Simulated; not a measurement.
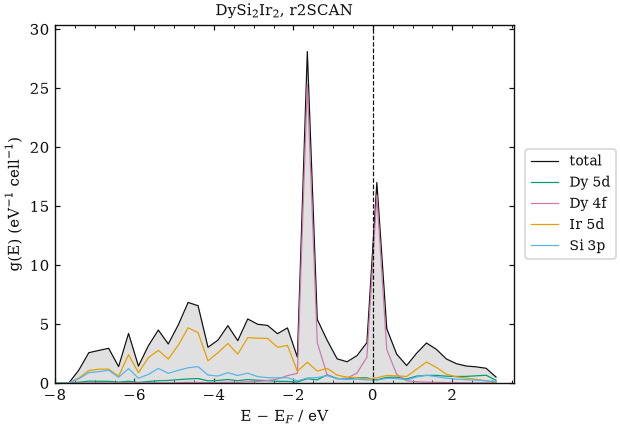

Density of states. Energies are counted from the Fermi level. The partial curves are projected on Löwdin-orthogonalised atomic shells.

System: DySi2Ir2, space group I4/mmm, 5 atoms in the cell, a database entry, rescaled.

```cif
data_structure
_symmetry_space_group_name_H-M 'P 1'
_symmetry_Int_Tables_number 1
_cell_length_a 5.7007
_cell_length_b 5.7007
_cell_length_c 5.7007
_cell_angle_alpha 138.586
_cell_angle_beta 138.586
_cell_angle_gamma 60.006
_cell_volume 80.23
loop_
_atom_site_label
_atom_site_type_symbol
_atom_site_fract_x
_atom_site_fract_y
_atom_site_fract_z
_atom_site_occupancy
Si1 Si 0.37500 0.37500 0.00000 1
Si2 Si 0.62500 0.62500 0.00000 1
Dy1 Dy 0.00000 0.00000 0.00000 1
Ir1 Ir 0.75000 0.25000 0.50000 1
Ir2 Ir 0.25000 0.75000 0.50000 1
```

Computed with an electronic-structure code: DFT with r2SCAN, PAW plane waves, no spin polarisation, 5×5×6 k mesh, 500 eV cutoff, cold smearing of 0.22 eV.

Metal or insulator, and how many states lie at the Fermi level?

It is a metal. The density of states at the Fermi level isn't well fixed here: it changes fast, and within 0.3 eV it runs from 2.8 to 17 per eV and cell.

Where is the tallest peak in the window, and which states make it?

The tallest peak in the window is at −1.7 eV; by projected weight it is Dy 4f almost alone.

Where is the centre of the Dy 4f band?

Over the range shown, the centre of the Dy 4f weight lies 0.9 eV below the Fermi level, and about 65 % of the shell is filled.

The open f shell carries no moment in this run, so this isn't likely the ground state. This magnetic state lies 975 meV an atom above the lowest one found. The atoms aren't at rest in this cell (largest force 0.7 eV/Å), so the relaxed material can differ. The cell is at 6 GPa in this functional. Spin-orbit coupling is left out, which matters for Ir and Dy.

Run time: the run behind this (5 atoms in its input) took 71 s on one thread (processor not recorded). The program was a development build.
